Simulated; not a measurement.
**CuAu: 6 runs along one coordinate**

System: CuAu (Cmmm, 2 atoms in the cell).
Method: Kohn-Sham DFT of a periodic cell, PBE, built-in PAW, no spin polarisation.

The 6 runs differ only in the geometry, by a strain of the cell at fixed fractional positions. Against run 4, the strain is εxx = −0.01 η, εxy = η and εyy = −0.01 η. The structure derives from an entry of the Crystallography Open Database.

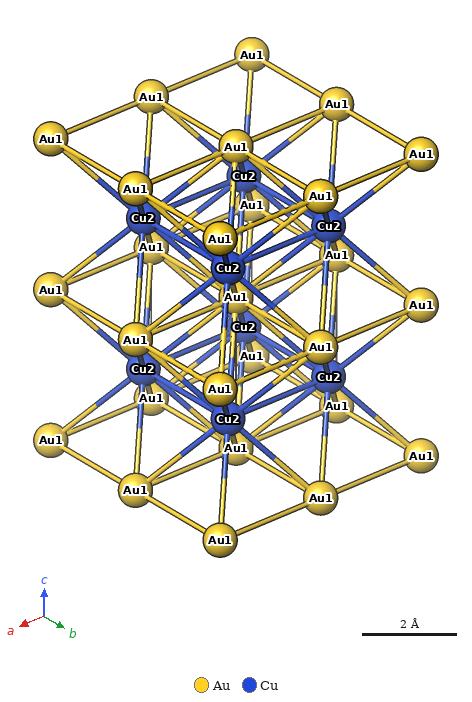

Figure 1. The structure of run 4 (ball-and-stick view of the cell of the calculation, repeated 2 × 2 × 2, seen at an oblique angle; atoms are numbered from 1 in the order of the input). An atom can appear more than once, as a periodic image.

**Input of run 4**
```yaml
crystal:
  lattice:
    - [2.8107494552, 0.0140537473, 0.0]
    - [0.0140537473, 2.8107494552, 0.0]
    - [0.0, 0.0, 3.685]
  atoms:
    - { symbol: Au, position: [0.0, 0.0, 0.0] }
    - { symbol: Cu, position: [0.5, 0.5, 0.5] }
hamiltonian:
  xc: pbe
  pseudopotentials: { kind: paw }
kpoints:
  mp_grid: { grid: [8, 8, 6] }
scf:
  occupations: { method: fermi_dirac, width: 0.05 }
output:
  forces: true
  stress: true
  eigenvalues: true
```

Command:
```bash
dft run input.yaml --threads 2 --pin off --max-ram 5632MiB --backend cpu --events-out ev --progress --plain --runs-dir out
```

Run 3 differs from it as follows:
```diff
-    - [2.8107494552, 0.0140537473, 0.0]
-    - [0.0140537473, 2.8107494552, 0.0]
+    - [2.8107494552, -0.0140537473, 0.0]
+    - [-0.0140537473, 2.8107494552, 0.0]
```

**Results, with one run withheld**

| run | strain parameter η (%) | free energy per atom, from the lowest run given (meV) | pressure (GPa) |
| --- | --- | --- | --- |
| 1 | −2.5001 | 3.27 | 5.25 |
| 2 | −1.5000 | 0.66 | 5.14 |
| 3 | −1.0000 | ? | ? |
| 4 | 0.0000 | 0.00 | 5.11 |
| 5 | 0.5000 | 0.66 | 5.14 |
| 6 | 1.5000 | 3.27 | 5.25 |

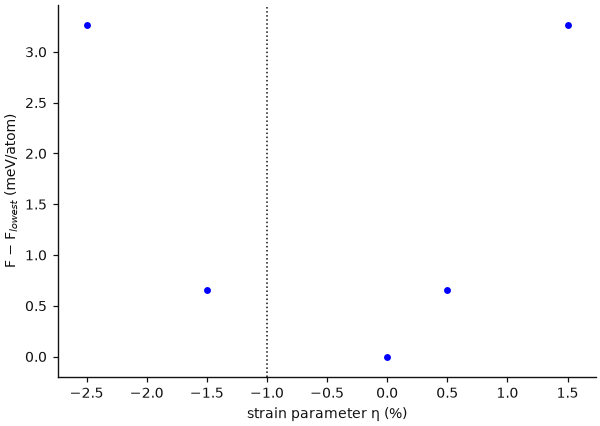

Figure 2. Free energy per atom of the runs given; the dotted line marks run 3.

Fit the runs given and predict run 3.

A cubic polynomial in the coordinate, fitted to the 5 runs given, misses them by under 0.01 meV per atom. With x = η + 0.4000, it reads F = −0.20467 + 0.17258 x + 0.87101 x² + 0.00043896 x³ (meV per atom). At run 3 it gives 0.01 meV per atom, and the run itself gives 0.00. The fit has its minimum at η = −0.4991 %.

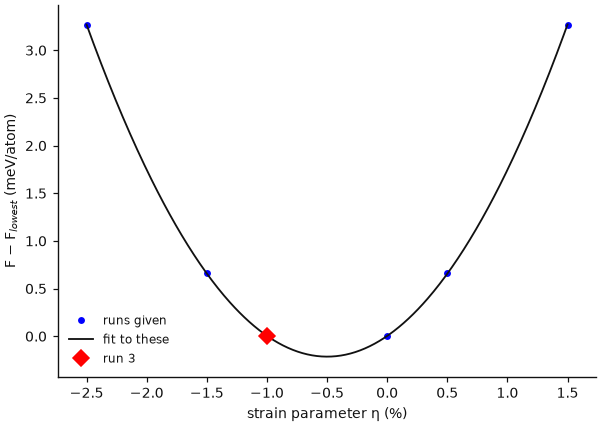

Figure 3. The fit and the withheld run.

**Output, shortened to warnings, some set-up lines, iterations and results (run 3)**
```
Basis set: ecut = 420 eV, 553 PW (Γ), exchange–correlation on 40×40×50 points (8 copies of the dense FFT grid, shifted against one another)
Symmetry: 8 space group operations
k-points: 84 of 384
Initial density: superposition of atomic densities (neutral atoms: chi_scale 0, normalization atom), corrected by the library's trained network
[...]
SCF iter   1: F=—  HF=-19774.579163 eV  |F-HF|=—  |Δ(HF+E_count)|=         —  Δρ=2.04e-3  dr2=1.30e-3  ethr=1.77e-3  ⟨swp⟩=5.6  Hψ=7420  notcnv=0
SCF iter   2: F=—  HF=-19774.579508 eV  |F-HF|=—  |Δ(HF+E_count)|=   3.46e-4  Δρ=7.53e-4  dr2=8.76e-5  ethr=3.43e-6  ⟨swp⟩=2.1  Hψ=3753  notcnv=0
SCF iter   3: F=—  HF=-19774.579588 eV  |F-HF|=—  |Δ(HF+E_count)|=   7.93e-5  Δρ=2.16e-4  dr2=3.67e-6  ethr=2.31e-7  ⟨swp⟩=2.5  Hψ=2783  notcnv=0
SCF iter   4: F=—  HF=-19774.579596 eV  |F-HF|=—  |Δ(HF+E_count)|=   8.16e-6  Δρ=5.63e-5  dr2=3.66e-7  ethr=9.65e-9  ⟨swp⟩=2.0  Hψ=2847  notcnv=0
SCF iter   5: F=-19774.579596 eV  HF=-19774.579596 eV  |F-HF|=3.79e-8  |Δ(HF+E_count)|=   2.49e-7  Δρ=1.52e-5  dr2=3.12e-8  ethr=9.63e-10  ⟨swp⟩=2.1  Hψ=2864  notcnv=0
SCF iter   6: F=-19774.579596 eV  HF=-19774.579596 eV  |F-HF|=2.29e-10  |Δ(HF+E_count)|=  5.46e-11  Δρ=1.85e-6  dr2=3.13e-10  ethr=8.22e-11  ⟨swp⟩=2.3  Hψ=6514  notcnv=0
SCF 1 converged in 6 iterations: F = -19774.579596 eV  dr2 = 3.13e-10
SCF converged after 6 iterations
Free energy (F): -19774.579596 eV
Harris-Foulkes:  -19774.579596 eV  (|F-HF|=2.29e-10)
Internal energy: -19774.574078 eV  (E = F + TS)
E sigma→0 (E₀):  -19774.576837 eV
Entropy (-TS):   -0.005518 eV (-2.759 meV/atom)
Fermi energy:    19.021159 eV
--- Per-component energies (eV) ---
  E_band       = -556.982829
  E_kinetic    = 904.772957
  E_local      = -5897.096890  (includes V_loc(G=0)·N_el)
  E_nonlocal   = 468.238006
  E_hartree    = 2589.437608
  E_xc         = -317.498859
  E_vxc        = -390.749559  (∫ρ·V_xc dr)
  E_paw        = -11373.570087  (= ΣΔE_a)
  E_vpaw       = -821.023029  (= ΣTr[D̂ρ^β])
  E_aug_tail   = 0.001661  (compensation charges beyond the density's cutoff)
  E_ewald      = -6148.858473
  E_smearing   = -0.005518  (= −TS)
  E_closure    = 0.000000  (closes the sum)
  Σ components = -19774.579596   (vs F -19774.579596, Δ=0.00e0)
--- Forces (eV/Å), atoms counted from 1 ---
  atom   1  Au    -0.00000000     0.00000000     0.00000000
  atom   2  Cu     0.00000000    -0.00000000    -0.00000000
  max |Σ_I F_I| component: 1.54e-28 eV/Å
--- Stress (GPa, compression-positive) ---
        5.967605       0.457598      -0.000000
        0.457598       5.967605      -0.000000
       -0.000000      -0.000000       3.409399
  P = ⅓ Tr σ = 5.1149 GPa (51.149 kbar)
```

Notes: Spin–orbit coupling is left out, which matters for Au.

Cost: 6 timed runs behind this (PBE single point; inputs of 2 atoms) took 1.3 to 1.4 s of wall time each (median 1.3 s), on 2 threads of Arm Neoverse V2. The hosts were shared, so the times are rough. The program was a development build.
